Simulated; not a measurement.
**HgS (Cinnabar): the HSE06 gap against the k mesh of the hybrid**

Aim: see how gap, energy and time of HgS (Cinnabar) follow the k mesh of the hybrid.

Method: DFT, HSE06, plane waves, PAW, in the unnamed code.

### 1. The starting structure

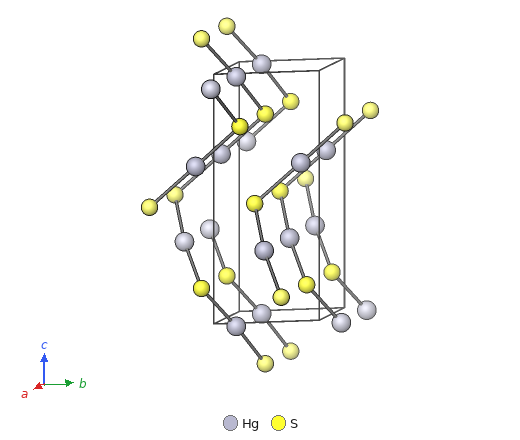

Start, viewed slightly off an axis; mercury light grey, sulfur yellow. 2×1×1 cells are drawn. Some periodic images of atoms are drawn too.

The cell and positions come from the Crystallography Open Database and are kept as given unless a step says otherwise. Spin-orbit coupling is left out unless a step names it. The default PAW set here is soft_2. Its files were made with PBE.

### 2. k mesh of the hybrid: 3×3×2

Input file input.yaml:

```yaml
crystal:
  lattice:
    - [4.145, 0.0, 0.0]
    - [-2.0725, 3.5896752987, 0.0]
    - [0.0, 0.0, 9.496]
  atoms:
    - { symbol: Hg, position: [0.7198, 0.0, 0.6666666667] }
    - { symbol: Hg, position: [0.0, 0.7198, 0.3333333333] }
    - { symbol: Hg, position: [0.2802, 0.2802, 0.0] }
    - { symbol: S, position: [0.4889, 0.0, 0.1666666667] }
    - { symbol: S, position: [0.0, 0.4889, 0.8333333333] }
    - { symbol: S, position: [0.5111, 0.5111, 0.5] }
kpoints:
  mp_grid: { grid: [3, 3, 2] }
  band_path:
    path:
      - [0.0, 0.0, 0.0]
      - [0.5, 0.0, 0.0]
      - [0.33333333, 0.33333333, 0.0]
      - [0.0, 0.0, 0.5]
      - [0.5, 0.0, 0.5]
      - [0.33333333, 0.33333333, 0.5]
      - [0.0, 0.0, 0.3]
    npoints: 1
hamiltonian:
  xc: hse06
scf:
  occupations: { method: fixed }
  n_extra_bands: 6
output:
  eigenvalues: true
  write_density: true
  write_potential: true
  elf: true
  volumetric_format: npy
```

Started as:

```bash
dft run input.yaml --threads 3 --pin off --max-ram 92160MiB --backend cuda --events-out ev --progress --plain --runs-dir out --devices 1 --max-vram 13GiB
```

Numbers of over 12 decimals in the logs are rounded to 6 here.

The program printed:

```text
scf.n_extra_bands = 6 over 39 filled bands (N_el = 78.0): the run solves 45 bands
GPUs: using 1 of 1 available (devices: 1).
Engine: dft, x86_64-unknown-linux-gnu
Pseudopotentials: kind: paw
Pseudopotential: Hg, paw, valence charge 20, recommended cutoff 420 eV (normal), Hg.paw
Pseudopotential: S, paw, valence charge 6, recommended cutoff 420 eV (normal), S.paw
Functional definition: HSE06
  parameter a = 0.25
  parameter omega = 0.11/bohr
  exchange = pbe_x - a*pbe_x_sr(omega) + a*exact_x_sr(omega)
  correlation = pbe_c
davidson cushion auto → on  (no smearing: the cushion is to keep the highest requested band from converging to the state above it; pin scf.eigensolver.cushion to override)
device memory: the entry about to start is reckoned to put 2.0 GiB on a device that reports 25.8 GiB free (of which the cap on the GPU budget leaves the run 13.0 GiB)
GPU FFT provider: cuFFT
GPU libraries: cuBLAS 13.8.2, cuFFT 12.4.0, cuSOLVER 12.3.4
Crystal: 6 atoms, lattice volume = 141.293 Å³
Basis set: ecut = 420 eV, 2683 PW (Γ)
Bands: 45, of which v1, the nominal top of the filled ones, is band 39 counted from 1 (38 counted from 0)
Symmetry: 6 space group operations
Space group: P3221 (ITA 154), of the structure as read, at distance tolerance 5.2e-5 Å
k-points: 6 of 18 (time reversal used)
Non-local potential: Hg, projectors of the file, l = 0: 3, l = 1: 2, l = 2: 2, l = 3: 1
Non-local potential: S, projectors of the file, l = 0: 2, l = 1: 2, l = 2: 2
PAW form: soft (Blöchl's): semilocal exchange-correlation on the pseudo side does not see the compensation charge
PAW frozen core: Hg, regenerated for the run's functional, and the local potential with it (the file was generated under x = pbe(κ = 0.804, μ = 0.219515), c = pbe(β = 0.066725))
PAW frozen core: S, regenerated for the run's functional, and the local potential with it (the file was generated under x = pbe(κ = 0.804, μ = 0.219515), c = pbe(β = 0.066725))
PAW one-centre angular grid: Hg, 590 points (default); XC on 64 Gauss nodes
PAW one-centre angular grid: S, 110 points (default); XC on 64 Gauss nodes
Initial density: superposition of atomic densities (neutral atoms: chi_scale 0, normalization atom), corrected by the library's trained network
Initial wavefunctions: pseudopotential atomic-orbital guess
GPU buffer pool allocated for 57600 grid points (all kernels)
GPU transforms: local potential and band sums: pruned to the plane-wave sphere, on 27×27×64
Functional: x = pbe(κ = 0.804, μ = 0.219515), c = pbe(β = 0.066725), warm-up for x = pbe(κ = 0.804, μ = 0.219515) + 0.25 (exact − pbe) at short range (hse, ω = 0.207870 Å⁻¹), c = pbe(β = 0.066725); HSE06 as pw.x's `hse` composes it (authors' and Libxc's form: `xc: wpbeh`)
SCF iter   1: F=—  HF=-44147.156888 eV  |F-HF|=—  |Δ(HF+E_count)|=         —  Δρ=2.71e-3  dr2=8.94e-3  ethr=1.77e-3  ⟨swp⟩=8.7  Hψ=1186  notcnv=0
preconditioner: auto → none  [insulator: Δε(μ)=1.452 eV  Ē_g=9.648 eV  n_scr=36 (ndim 8)  ℏωp=23.0 eV  f_vac=0.026]
SCF iter   2: F=—  HF=-44147.156075 eV  |F-HF|=—  |Δ(HF+E_count)|=   8.12e-4  Δρ=1.04e-3  dr2=1.70e-3  ethr=1.15e-5  ⟨swp⟩=4.0  Hψ=868  notcnv=0
iter 3 solved again at ethr=2.07e-7 eV; its pass at ethr=2.18e-6 eV (dr2=1.62e-4 eV) is discarded
SCF iter   3: F=-44147.155919 eV  HF=-44147.155790 eV  |F-HF|=1.29e-4  |Δ(HF+E_count)|=   2.86e-4  Δρ=5.13e-4  dr2=1.62e-4  ethr=2.07e-7  ⟨swp⟩=2.0  Hψ=1346  notcnv=0
SCF 1 stopped early in 3 iterations: F = -44147.155919 eV  dr2 = 1.62e-4
  greatest PAW one-centre occupation: 1.000 electrons in one spin orbital (limit 2), on the Hg atom at site 2 (counted from 0), in its partial waves of l = 0
device memory: the entry about to start is reckoned to put 2.6 GiB on a device that reports 32.7 GiB free (of which the cap on the GPU budget leaves the run 13.0 GiB)
GPU FFT provider: cuFFT
GPU libraries: cuBLAS 13.8.2, cuFFT 12.4.0, cuSOLVER 12.3.4
Initial density: handed on by an earlier stage of this run
[...]
SCF iter   2: F=—  HF=-44158.805020 eV  |F-HF|=—  |Δ(HF+E_count)|=   2.22e-2  Δρ=3.43e-3  dr2=1.05e-2  ethr=2.07e-6  ⟨swp⟩=4.0  Hψ=1040  notcnv=0
SCF iter   3: F=—  HF=-44158.833047 eV  |F-HF|=—  |Δ(HF+E_count)|=   2.80e-2  Δρ=2.27e-3  dr2=3.77e-3  ethr=2.07e-6  ⟨swp⟩=4.0  Hψ=906  notcnv=0
SCF iter   4: F=—  HF=-44158.832013 eV  |F-HF|=—  |Δ(HF+E_count)|=   1.03e-3  Δρ=6.85e-4  dr2=3.38e-4  ethr=2.07e-6  ⟨swp⟩=3.0  Hψ=725  notcnv=0
SCF iter   5: F=—  HF=-44158.832595 eV  |F-HF|=—  |Δ(HF+E_count)|=   5.82e-4  Δρ=2.61e-4  dr2=6.75e-5  ethr=3.51e-7  ⟨swp⟩=3.5  Hψ=705  notcnv=0
SCF iter   6: F=-44158.832576 eV  HF=-44158.832576 eV  |F-HF|=7.67e-8  |Δ(HF+E_count)|=   1.85e-5  Δρ=3.04e-5  dr2=5.07e-6  ethr=8.07e-8  ⟨swp⟩=3.0  Hψ=692  notcnv=0
SCF 2 stopped early in 6 iterations: F = -44158.832576 eV  dr2 = 5.07e-6
  greatest PAW one-centre occupation: 1.001 electrons in one spin orbital (limit 2), on the Hg atom at site 2 (counted from 0), in its partial waves of l = 0
hybrid outer 1: dexx = +3.366e-2 eV, tail = 9.56e-5 eV
GPU FFT provider: cuFFT
GPU libraries: cuBLAS 13.8.2, cuFFT 12.4.0, cuSOLVER 12.3.4
GPU buffer pool allocated for 57600 grid points (all kernels)
GPU transforms: local potential and band sums: pruned to the plane-wave sphere, on 27×27×64
Exchange kernel: α = 0.2500, screened, ω = 0.2079 Å⁻¹, Wigner–Seitz truncation, v(0) = 996.6641 eV·Å³, q-mesh 3×3×2, nearest image of the exchange supercell L = 12.44 Å, pair-density grid 20×20×45, without the augmentation charges, whose exchange is taken in its separable form by FFT convolution over the k-point mesh (sized by the pseudopotential files, 24×24×64 at the most), smooth part of the exact exchange by density-matrix convolution in up to 1.51 GiB of GPU memory as planned if the GPU has room (build and FFT work areas not counted)
Frozen-core exchange: fock
SCF iter   1: F=—  HF=-44158.832468 eV  |F-HF|=—  |Δ(HF+E_count)|=         —  Δρ=6.07e-5  dr2=1.98e-6  ethr=6.13e-7  ⟨swp⟩=3.0  Hψ=680  notcnv=0
preconditioner: auto → none  [insulator: Δε(μ)=2.325 eV  Ē_g=11.396 eV  n_scr=36 (ndim 8)  ℏωp=23.0 eV  f_vac=0.030]
iter 2 solved again at ethr=2.04e-10 eV; its pass at ethr=2.37e-9 eV (dr2=1.59e-7 eV) is discarded
SCF iter   2: F=—  HF=-44158.832467 eV  |F-HF|=—  |Δ(HF+E_count)|=   5.18e-7  Δρ=2.01e-5  dr2=2.75e-7  ethr=2.04e-10  ⟨swp⟩=2.2  Hψ=1365  notcnv=0
SCF iter   3: F=-44158.832468 eV  HF=-44158.832468 eV  |F-HF|=1.12e-8  |Δ(HF+E_count)|=   6.80e-7  Δρ=3.79e-6  dr2=1.73e-8  ethr=2.04e-10  ⟨swp⟩=4.3  Hψ=848  notcnv=0  defer=2
SCF 3 converged in 3 iterations: F = -44158.832468 eV  dr2 = 1.73e-8
hybrid outer 2: dexx = +1.173e-6 eV, tail = 9.70e-8 eV, Δε = 2.45e-3 eV (about 8.00e-5 eV left of the loop's levels)
device memory: the entry about to start is reckoned to put 0.8 GiB on a device that reports 31.5 GiB free (of which the cap on the GPU budget leaves the run 13.0 GiB)
NSCF: frozen V_eff on 7 k-points
hybrid SCF converged: 2 outer / 9 inner (+3 warm-up), last move |dexx| = 1.17e-6 eV, tail = 9.70e-8 eV
Stability not checked: this state was not tested for a lower state beside it, because the functional holds exact exchange (a hybrid, or Hartree-Fock), whose exchange loop this test does not read (fock_operator; see scf.lower_state_search)
Free energy (F): -44158.832469 eV
Frozen-core exchange: fock
Harris-Foulkes:  -44158.832469 eV  (|F-HF|=1.12e-8)
Internal energy: -44158.832469 eV  (E = F + TS)
E sigma→0 (E₀):  -44158.832469 eV
Fermi energy:    8.257173 eV
--- Per-component energies (eV) ---
  E_band       = -1595.750040
  E_kinetic    = 2130.380428
  E_local      = -9777.058518  (includes V_loc(G=0)·N_el)
  E_nonlocal   = 310.679097
  E_hartree    = 4156.598930
  E_xc         = -760.379254
  E_vxc        = -832.411206  (∫ρ·V_xc dr)
  E_exx        = -266.972178  (= α·E_x^exact, valence–valence)
  E_paw        = -31569.687534  (= ΣΔE_a)
  E_vpaw       = -1206.596929  (= ΣTr[D̂ρ^β])
  E_aug_tail   = 0.002817  (compensation charges beyond the density's cutoff)
  E_ewald      = -8376.619933
  E_core_change = -5.776325  (= ΣΔE_core)
  E_smearing   = -0.000000  (= −TS)
  E_closure    = -0.000000  (closes the sum)
  Σ components = -44158.832469   (vs F -44158.832469, Δ=-7.28e-12)
--- Band table (eV; the first three rows and the last of 6) ---
  k-point 0: bands = [... 35 lower, 7.0766, 7.8847, 8.2572, 8.2572, 10.5824, 12.6422, 12.6422, 14.4455, ... 2 higher]
  k-point 1: bands = [... 35 lower, 6.9640, 8.1932, 8.2521, 8.2521, 11.6487, 11.6487, 12.2095, 14.4225, ... 2 higher]
  k-point 2: bands = [... 35 lower, 6.4378, 6.9914, 7.5871, 7.8465, 11.6148, 12.3958, 12.8168, 12.9961, ... 2 higher]
  k-point 5: bands = [... 35 lower, 6.1646, 6.1773, 6.1773, 7.7378, 12.0550, 12.8344, 12.8344, 14.2544, ... 2 higher]
```

The job ended after 15 s (1 × NVIDIA H100 80GB HBM3 (shared by 6 runs) with 3 threads of AMD EPYC 7R13 (Zen 3), shared host; peak memory 1.3 GiB; 20 s of CPU time).

Numbers from this step:

* gap: 2.293 eV
* valence top at: k = (0.000, 0.000, 0.300)
* conduction bottom at: Γ
* least direct gap: 2.325 eV
* exact-exchange fraction: 0.25

The gap is indirect, with the least direct gap 0.03 eV higher.

### 3. k mesh of the hybrid: 6×6×2

Edit input.yaml of step 2 so:

```diff
@@ -13,3 +13,3 @@
 kpoints:
-  mp_grid: { grid: [3, 3, 2] }
+  mp_grid: { grid: [6, 6, 2] }
   band_path:
@@ -31,5 +31 @@
   eigenvalues: true
-  write_density: true
-  write_potential: true
-  elf: true
-  volumetric_format: npy
```

The program printed:

```text
[...]
GPUs: using 1 of 1 available (devices: 1).
[...]
GPU FFT provider: cuFFT
GPU libraries: cuBLAS 13.8.2, cuFFT 12.4.0, cuSOLVER 12.3.4
Crystal: 6 atoms, lattice volume = 141.293 Å³
Basis set: ecut = 420 eV, 2683 PW (Γ)
Bands: 45, of which v1, the nominal top of the filled ones, is band 39 counted from 1 (38 counted from 0)
[... 1 set-up line as in the run before ...]
[...]
k-points: 14 of 72 (time reversal used)
[...]
Fermi energy:    8.254467 eV
[...]
--- Band table (eV; the first three rows and the last of 14) ---
  k-point 0: bands = [... 35 lower, 7.0770, 7.8744, 8.2545, 8.2545, 10.5599, 12.6222, 12.6222, 14.4373, ... 2 higher]
  k-point 1: bands = [... 35 lower, 6.9584, 8.1907, 8.2468, 8.2468, 11.6284, 11.6284, 12.1892, 14.4140, ... 2 higher]
  k-point 2: bands = [... 35 lower, 7.1725, 7.4406, 7.8550, 8.1506, 11.1828, 12.9636, 13.2084, 13.6444, ... 2 higher]
  k-point 13: bands = [... 35 lower, 6.1462, 6.1632, 6.1632, 7.7272, 12.0437, 12.8253, 12.8253, 14.2491, ... 2 higher]
[key lines of the parts left out:]
Free energy (F): -44158.940278 eV
```

Elapsed: 30 s, on 1 × NVIDIA H100 80GB HBM3 (shared by 6 runs) with 3 threads; peak memory 1.5 GiB; 44 s of CPU time.

This step gave:

| Item | Value |
| --- | --- |
| gap | 2.275 eV |
| valence top at | k = (0.000, 0.000, 0.300) |
| conduction bottom at | Γ |
| least direct gap | 2.305 eV |

The gap is 2.275 eV, −0.019 eV from the run before at this level.

### 4. The series

Differences are against the last row; a negative gap means that bands overlap, and a run with a band path holds that path's time. Times are wall times on 1 × NVIDIA H100 80GB HBM3 (shared by 6 runs) with 3 threads of AMD EPYC 7R13 (Zen 3), shared host, good to a factor of about two.

```
k mesh of the hybrid  gap (eV)  direct gap (eV)  gap error (eV)  energy error (meV/atom)  irreducible k  time
               3×3×2     2.293            2.325          +0.019                    +18.0              6  15 s
               6×6×2     2.275            2.305          +0.000                     +0.0             14  30 s
```

### 5. Results

```
3×3×2 : 2.293 eV
6×6×2 : 2.275 eV
```

What this shows: The gap holds to 0.02 eV from 3×3×2 on, the cheapest setting tried. At 3×3×2 the gap is off by +0.019 eV and the energy by +18 meV/atom. The gap is read over the mesh and added points near the edges, so meshes differ mainly through the density and, for a hybrid, the exchange operator.

[Paths, hosts, dates, memory and timing lines, banners, echoed tables and standing remarks are left out of the program output.]

[Logs are printed without paths, hosts, clocks, repeated set-up lines and the standing remarks that a program may print on its own settings, such as how far it seeks lower states.]

[Runs of the session that timed out or met a known fault of the program may be left out.]

[Cells called generated may have been cut or substituted from an entry of the Crystallography Open Database or the Materials Project.]

[Hosts, paths, dates, database ids (printed as entryN), source tags and the programs' standing remarks are cut or masked in the printed files.]
